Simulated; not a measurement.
**Run report: TaN, geometry relaxation (part 1 of 2)**

The run: geometry relaxation of TaN (P1, 2 atoms in the cell). Method and program: DFT PBE, scalar-relativistic, plane waves, PAW, no spin polarisation.

The structure derives from an entry of the Crystallography Open Database. It belongs to a series of runs on one base structure; here: all atoms moved at random, sigma 0.02 A a component, cell strained at random, sigma 0.03; relaxed back.

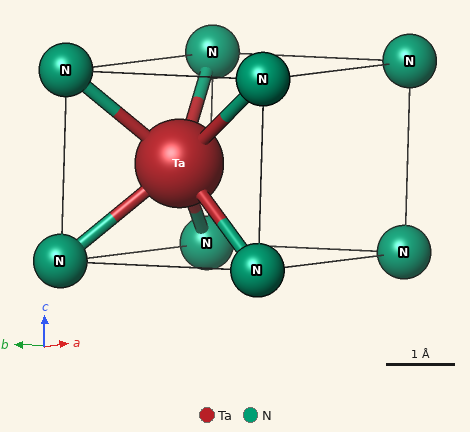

Fig. 1: The starting structure (ball-and-stick view of the cell of the calculation, seen at an oblique angle).

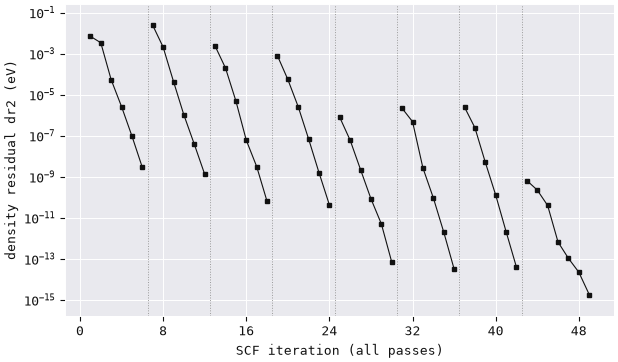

Fig. 2: Convergence of the self-consistent field: density residual dr2 against the SCF iteration. The dotted lines part the SCF passes of the relaxation: geometry steps, rejected trials and re-solves on a re-selected basis. The 8 passes take 6 to 7 iterations each, 49 in all.

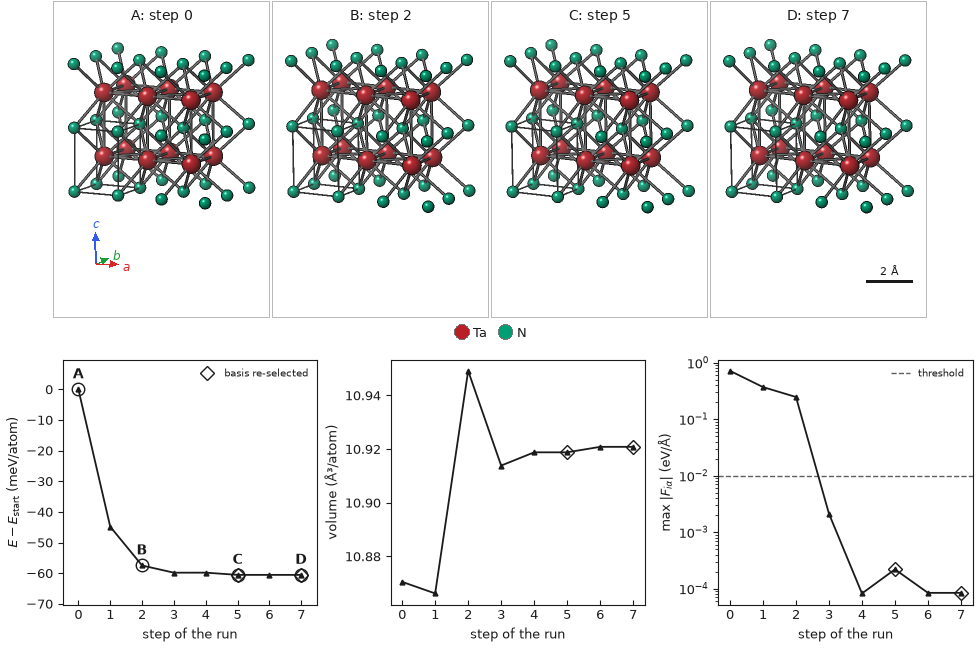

Fig. 3: Frames of the relaxation (ball-and-stick view of the cell of the calculation, repeated 3 × 2 × 2, seen slightly off an axis) above the curves, on which the letters mark them (the first geometry is step 0 here and step 1 in the log).

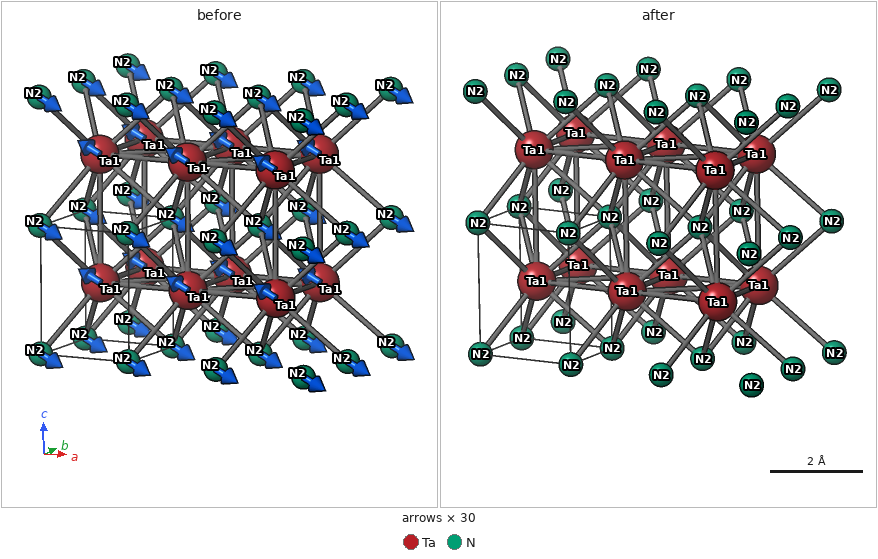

Fig. 4: Before (left) and after (right) the relaxation, at one scale (ball-and-stick view of the cell of the calculation, repeated 3 × 2 × 2, seen slightly off an axis). The blue arrows give the displacements (without the part carried along by the change of the cell), magnified 30 times. The largest moves relative to the cell, 0.023 Å, are those of Ta1 and N2. By element the largest moves are Ta 0.023 Å, N 0.023 Å. The volume changes by +0.5 %, with a 2.911 → 2.950 Å (+1.3 %), b 3.050 → 2.950 Å (−3.3 %), c 2.836 → 2.898 Å (+2.2 %), α 91.0° → 90.0°, β 87.8° → 90.0°, γ 120.2° → 120.0°. Distances before and after: Ta1–N2 2.118 → 2.236 Å, Ta1–Ta1 3.050 → 2.950 Å. Among the angles that change: Ta1–N2–Ta1 85.6° → 82.5°, Ta1–N2–Ta1 77.9° → 80.8°, Ta1–N2–Ta1 85.3° → 82.5°. The space group (tolerance 0.01 Å) goes from P1 (No. 1) to P-6m2 (No. 187). Over 5 geometry steps the energy falls by 60.5 meV per atom. Largest force component: 0.72 eV/Å at the start, under 0.0001 eV/Å at the end. The pressure goes from 4.43 to 0.00 GPa. The basis was re-selected once at an unchanged geometry, which shifts the energy a little without any move. The energy change given includes the shifts at the re-selections in mid-walk, which come without any move. A last SCF at the same geometry on a re-selected plane-wave basis shifts the energy by next to nothing (0.0 meV per atom). (Atoms are counted from 1 in the order of the input.)

The input that produced these results follows, with the program's output.

## Input file
```yaml
crystal:
  lattice:
    - [2.9103169328, -0.0448646667, 0.0566858837]
    - [-1.4940124075, 2.6591152145, -0.0252163303]
    - [0.0556788004, 0.0035461593, 2.8349744766]
  atoms:
    - { symbol: Ta, position: [0.3410406118, 0.6682062652, 0.4968122187] }
    - { symbol: "N", position: [-0.0077072785, -0.0015395985, 0.0031877813] }
basis:
  ecutwfc: 420
kpoints:
  mp_grid: { grid: [12, 12, 12] }
hamiltonian:
  xc: pbe
scf:
  occupations: { method: gaussian, width: 0.15 }
output:
  forces: true
  stress: true
  eigenvalues: true
relax:
  adjacent_minimum: "off"
  f_tol: 0.01
  max_steps: 80
  cell: { stress_tol: 0.1 }
```

Run as:
```bash
dft run input.yaml --threads 1 --pin off --max-ram 2560MiB --backend cpu --events-out ev --progress --plain --runs-dir out
```

## Log
```
Engine: dft, aarch64-unknown-linux-gnu
Pseudopotentials: kind: paw
Pseudopotential: Ta, paw, valence charge 13, recommended cutoff 420 eV (normal), Ta.paw
Pseudopotential: N, paw, valence charge 5, recommended cutoff 420 eV (normal), N.paw
Functional definition: PBE
  parameter kappa = 0.804
  parameter beta = 0.06672455060314922
  exchange = pbe_x(kappa = kappa, mu = beta*pi^2/3)
  correlation = pbe_c(beta = beta)
Crystal: 2 atoms, lattice volume = 21.741 Å³
Basis set: ecut = 420 eV, 409 PW (Γ), exchange–correlation on 40×48×40 points (8 copies of the dense FFT grid, shifted against one another)
Bands: 13, of which v1, the nominal top of the filled ones, is band 9 counted from 1 (8 counted from 0)
Symmetry: 1 space group operations
Space group: P1 (ITA 1), of the structure as read, at distance tolerance 2.8e-5 Å
k-points: 868 of 1728 (time reversal used)
Non-local potential: Ta, projectors of the file, l = 0: 3, l = 1: 2, l = 2: 2, l = 3: 1
Non-local potential: N, projectors of the file, l = 0: 2, l = 1: 2, l = 2: 1
PAW form: soft (Blöchl's): semilocal exchange-correlation on the pseudo side does not see the compensation charge
PAW one-centre angular grid: Ta, 590 points (default); XC on 64 Gauss nodes
PAW one-centre angular grid: N, 110 points (default); XC on 64 Gauss nodes
Initial density: superposition of atomic densities (neutral atoms: chi_scale 0, normalization atom), corrected by the library's trained network
Initial wavefunctions: pseudopotential atomic-orbital guess
Functional: x = pbe(κ = 0.804, μ = 0.2195149727645171), c = pbe(β = 0.06672455060314922)
SCF iter   1: F=—  HF=-10318.407502 eV  |F-HF|=—  |Δ(HF+E_count)|=         —  Δρ=8.20e-3  dr2=7.00e-3  ethr=1.77e-3  ⟨swp⟩=5.2  Hψ=55443  notcnv=0
preconditioner: auto → none  [metal: Δε(μ)=0.037 eV  Ē_g=10.984 eV  σ=0.150 eV  W_gap=0.14  n_scr=8 (ndim 8)  ℏωp=25.2 eV  f_vac=0.000  D(μ)=0.07/eV (n_scr^D=0)  sad-step TF]
SCF iter   2: F=—  HF=-10318.408832 eV  |F-HF|=—  |Δ(HF+E_count)|=   1.33e-3  Δρ=5.08e-3  dr2=3.40e-3  ethr=3.89e-5  ⟨swp⟩=2.0  Hψ=20579  notcnv=0
SCF iter   3: F=—  HF=-10318.409025 eV  |F-HF|=—  |Δ(HF+E_count)|=   1.93e-4  Δρ=8.04e-4  dr2=5.35e-5  ethr=1.89e-5  ⟨swp⟩=2.5  Hψ=17124  notcnv=0
SCF iter   4: F=—  HF=-10318.409032 eV  |F-HF|=—  |Δ(HF+E_count)|=   7.30e-6  Δρ=1.31e-4  dr2=2.62e-6  ethr=2.97e-7  ⟨swp⟩=2.0  Hψ=18841  notcnv=0
iter 5 did not close the SCF: its close was put off for the readings that it lacked (scf_convergence_deferred on its scf_iter line)
SCF iter   5: F=-10318.409032 eV  HF=-10318.409032 eV  |F-HF|=2.05e-8  |Δ(HF+E_count)|=   4.93e-7  Δρ=2.33e-5  dr2=9.64e-8  ethr=1.46e-8  ⟨swp⟩=2.7  Hψ=17230  notcnv=0
SCF iter   6: F=-10318.409032 eV  HF=-10318.409032 eV  |F-HF|=1.87e-10  |Δ(HF+E_count)|=   7.44e-9  Δρ=4.68e-6  dr2=2.85e-9  ethr=5.36e-10  ⟨swp⟩=3.0  Hψ=44651  notcnv=0
SCF 1 converged in 6 iterations: F = -10318.409032 eV  dr2 = 2.85e-9
  greatest PAW one-centre occupation: 0.999 electrons in one spin orbital (limit 2), on the Ta atom at site 0 (counted from 0), in its partial waves of l = 0
relax step   1: F+E_penalty+E_count = -10318.40903159 eV  Δ(F+E_penalty+E_count) = +0.000e0 eV  max|allowed force component| = 7.168e-1 eV/Å  Δτ_max = 0.0000 Å  P = +4.429 GPa  Ω = 21.741 Å³  (6 SCF iters, dr2 threshold 1.00e-7 eV, accepted)
Crystal: 2 atoms, lattice volume = 21.732 Å³
Basis set: ecut = 420 eV, 405 PW (Γ), exchange–correlation on 40×48×40 points (8 copies of the dense FFT grid, shifted against one another)
Initial density: handed on by an earlier stage of this run
Initial wavefunctions: those handed on with the density
iter 1 solved again at ethr=1.31e-4 eV; its pass at ethr=3.10e-3 eV (dr2=2.36e-2 eV) is discarded
SCF iter   1: F=—  HF=-10318.507064 eV  |F-HF|=—  |Δ(HF+E_count)|=         —  Δρ=1.16e-2  dr2=2.40e-2  ethr=1.31e-4  ⟨swp⟩=1.0  Hψ=77667  notcnv=0
preconditioner: auto → none  [metal: Δε(μ)=0.049 eV  Ē_g=10.940 eV  σ=0.150 eV  W_gap=0.18  n_scr=8 (ndim 8)  ℏωp=25.2 eV  f_vac=0.000  D(μ)=0.05/eV (n_scr^D=0)]
SCF iter   2: F=—  HF=-10318.498945 eV  |F-HF|=—  |Δ(HF+E_count)|=   8.12e-3  Δρ=4.19e-3  dr2=2.08e-3  ethr=1.31e-4  ⟨swp⟩=2.5  Hψ=15417  notcnv=0
SCF iter   3: F=—  HF=-10318.498593 eV  |F-HF|=—  |Δ(HF+E_count)|=   3.52e-4  Δρ=8.22e-4  dr2=4.35e-5  ethr=1.15e-5  ⟨swp⟩=2.7  Hψ=17957  notcnv=0
SCF iter   4: F=—  HF=-10318.498612 eV  |F-HF|=—  |Δ(HF+E_count)|=   1.93e-5  Δρ=1.09e-4  dr2=1.02e-6  ethr=2.42e-7  ⟨swp⟩=2.1  Hψ=16797  notcnv=0
iter 5 did not close the SCF: its close was put off for the readings that it lacked (scf_convergence_deferred on its scf_iter line)
SCF iter   5: F=-10318.498612 eV  HF=-10318.498612 eV  |F-HF|=1.20e-9  |Δ(HF+E_count)|=   4.24e-7  Δρ=1.87e-5  dr2=3.86e-8  ethr=5.67e-9  ⟨swp⟩=2.5  Hψ=18114  notcnv=0
SCF iter   6: F=-10318.498612 eV  HF=-10318.498612 eV  |F-HF|=1.58e-10  |Δ(HF+E_count)|=   8.78e-9  Δρ=3.43e-6  dr2=1.33e-9  ethr=2.15e-10  ⟨swp⟩=2.1  Hψ=41286  notcnv=0
SCF 2 converged in 6 iterations: F = -10318.498612 eV  dr2 = 1.33e-9
relax step   2: F+E_penalty+E_count = -10318.49861234 eV  Δ(F+E_penalty+E_count) = -8.958e-2 eV  max|allowed force component| = 3.697e-1 eV/Å  Δτ_max = 0.0139 Å  P = +1.420 GPa  Ω = 21.732 Å³  energy of the carried Pulay correction = +2.480e-5 eV  (6 SCF iters, dr2 threshold 2.00e-7 eV, accepted)
Crystal: 2 atoms, lattice volume = 21.898 Å³
iter 1 solved again at ethr=1.30e-5 eV; its pass at ethr=3.10e-3 eV (dr2=2.34e-3 eV) is discarded
SCF iter   1: F=—  HF=-10318.524748 eV  |F-HF|=—  |Δ(HF+E_count)|=         —  Δρ=3.67e-3  dr2=2.35e-3  ethr=1.30e-5  ⟨swp⟩=1.1  Hψ=73210  notcnv=0
preconditioner: auto → none  [metal: Δε(μ)=0.126 eV  Ē_g=10.911 eV  σ=0.150 eV  W_gap=0.44  n_scr=8 (ndim 8)  ℏωp=25.1 eV  f_vac=0.000  D(μ)=0.06/eV (n_scr^D=0)]
SCF iter   2: F=—  HF=-10318.523980 eV  |F-HF|=—  |Δ(HF+E_count)|=   7.68e-4  Δρ=1.35e-3  dr2=2.00e-4  ethr=1.30e-5  ⟨swp⟩=2.6  Hψ=17611  notcnv=0
SCF iter   3: F=—  HF=-10318.523966 eV  |F-HF|=—  |Δ(HF+E_count)|=   1.35e-5  Δρ=2.84e-4  dr2=4.98e-6  ethr=1.11e-6  ⟨swp⟩=2.7  Hψ=17950  notcnv=0
iter 4 did not close the SCF: its close was put off for the readings that it lacked (scf_convergence_deferred on its scf_iter line)
SCF iter   4: F=-10318.523969 eV  HF=-10318.523969 eV  |F-HF|=1.29e-8  |Δ(HF+E_count)|=   2.90e-6  Δρ=2.17e-5  dr2=6.09e-8  ethr=2.76e-8  ⟨swp⟩=2.2  Hψ=15814  notcnv=0
iter 5 did not close the SCF: its close was put off for the readings that it lacked (scf_convergence_deferred on its scf_iter line)
SCF iter   5: F=-10318.523969 eV  HF=-10318.523969 eV  |F-HF|=9.40e-10  |Δ(HF+E_count)|=   9.30e-9  Δρ=4.86e-6  dr2=3.18e-9  ethr=3.38e-10  ⟨swp⟩=2.1  Hψ=18179  notcnv=0
SCF iter   6: F=-10318.523969 eV  HF=-10318.523969 eV  |F-HF|=2.73e-11  |Δ(HF+E_count)|=  1.27e-11  Δρ=9.23e-7  dr2=6.39e-11  ethr=1.77e-11  ⟨swp⟩=1.2  Hψ=33880  notcnv=0
SCF 3 converged in 6 iterations: F = -10318.523969 eV  dr2 = 6.39e-11
relax step   3: F+E_penalty+E_count = -10318.52396923 eV  Δ(F+E_penalty+E_count) = -2.536e-2 eV  max|allowed force component| = 2.466e-1 eV/Å  Δτ_max = 0.0092 Å  P = -0.850 GPa  Ω = 21.898 Å³  energy of the carried Pulay correction = -4.492e-4 eV  (6 SCF iters, dr2 threshold 2.00e-7 eV, accepted)
Crystal: 2 atoms, lattice volume = 21.828 Å³
iter 1 solved again at ethr=4.04e-6 eV; its pass at ethr=3.10e-3 eV (dr2=7.27e-4 eV) is discarded
SCF iter   1: F=—  HF=-10318.528931 eV  |F-HF|=—  |Δ(HF+E_count)|=         —  Δρ=2.05e-3  dr2=7.88e-4  ethr=4.04e-6  ⟨swp⟩=2.0  Hψ=69538  notcnv=0
preconditioner: auto → none  [metal: Δε(μ)=0.137 eV  Ē_g=10.945 eV  σ=0.150 eV  W_gap=0.48  n_scr=8 (ndim 8)  ℏωp=25.1 eV  f_vac=0.000  D(μ)=0.06/eV (n_scr^D=0)]
SCF iter   2: F=—  HF=-10318.528663 eV  |F-HF|=—  |Δ(HF+E_count)|=   2.68e-4  Δρ=7.18e-4  dr2=5.52e-5  ethr=4.04e-6  ⟨swp⟩=2.0  Hψ=14335  notcnv=0
SCF iter   3: F=—  HF=-10318.528666 eV  |F-HF|=—  |Δ(HF+E_count)|=   2.77e-6  Δρ=1.98e-4  dr2=2.58e-6  ethr=3.07e-7  ⟨swp⟩=2.4  Hψ=15289  notcnv=0
iter 4 did not close the SCF: its close was put off for the readings that it lacked (scf_convergence_deferred on its scf_iter line)
SCF iter   4: F=-10318.528667 eV  HF=-10318.528667 eV  |F-HF|=2.46e-8  |Δ(HF+E_count)|=   9.21e-7  Δρ=2.30e-5  dr2=6.95e-8  ethr=1.43e-8  ⟨swp⟩=2.3  Hψ=17594  notcnv=0
iter 5 did not close the SCF: its close was put off for the readings that it lacked (scf_convergence_deferred on its scf_iter line)
SCF iter   5: F=-10318.528667 eV  HF=-10318.528667 eV  |F-HF|=1.91e-10  |Δ(HF+E_count)|=   4.61e-9  Δρ=4.16e-6  dr2=1.59e-9  ethr=3.86e-10  ⟨swp⟩=2.6  Hψ=17833  notcnv=0
SCF iter   6: F=-10318.528667 eV  HF=-10318.528667 eV  |F-HF|=1.82e-11  |Δ(HF+E_count)|=  9.09e-11  Δρ=6.88e-7  dr2=4.27e-11  ethr=8.85e-12  ⟨swp⟩=1.5  Hψ=33843  notcnv=0
SCF 4 converged in 6 iterations: F = -10318.528667 eV  dr2 = 4.27e-11
relax step   4: F+E_penalty+E_count = -10318.52866717 eV  Δ(F+E_penalty+E_count) = -4.698e-3 eV  max|allowed force component| = 2.115e-3 eV/Å  Δτ_max = 0.0121 Å  P = +0.158 GPa  Ω = 21.828 Å³  energy of the carried Pulay correction = -2.479e-4 eV  (6 SCF iters, dr2 threshold 2.00e-7 eV, accepted)
Crystal: 2 atoms, lattice volume = 21.838 Å³
iter 1 solved again at ethr=4.90e-9 eV; its pass at ethr=3.10e-3 eV (dr2=8.82e-7 eV) is discarded
```

Time and hardware: the PBE cell relaxation behind this (2 atoms in its input) took 5.9 min of wall time on one thread of Arm Neoverse N1, with a peak memory of 0.61 GiB. The host was shared, so the time is rough. The program was a development build.
